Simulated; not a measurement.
# SiGe: electron bands

SiGe in the hexagonal space group P6₃mc; a = 3.900 Å and c = 6.444 Å. The bands below were calculated with the PBEsol functional (a plane-wave cutoff of 1061 eV and 12 × 12 × 6 k-points). Dots are the computed points. Zero is the top of the valence band.

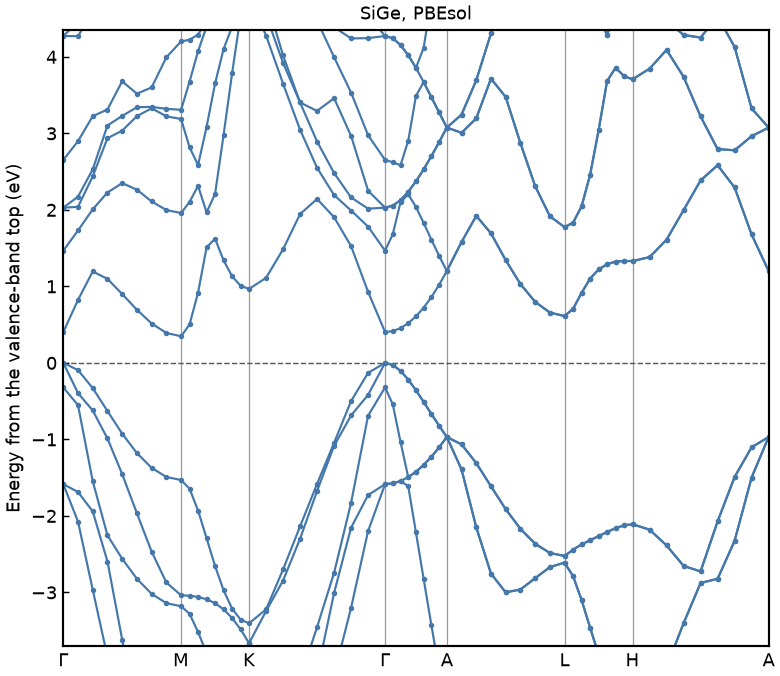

**Where on the path is the highest filled state?** At Γ.

**Where is the bottom of the conduction band?** At M.

**Is the gap on this path direct, and how large is it?** Indirect, 0.35 eV; the smallest vertical gap is 0.40 eV.

Gaps from PBEsol tend to fall short of measured ones, often by a third or more. Spin–orbit coupling isn't included. The structure is taken as given: this run doesn't tell whether it is the form that the compound takes at room conditions.

What the underlying runs cost (PBEsol, SiGe, 4 atoms, k-mesh 12×12×6, cutoff 1061.2 eV), all on 2 threads of Intel Xeon at 2.60GHz (Ice Lake), shared host:

| run | dense mesh | wall time |
| --- | --- | --- |
| SCF | – | 18 s |
| SCF, dense-mesh levels and bands, from a saved state | 18×18×10 | 58 s |
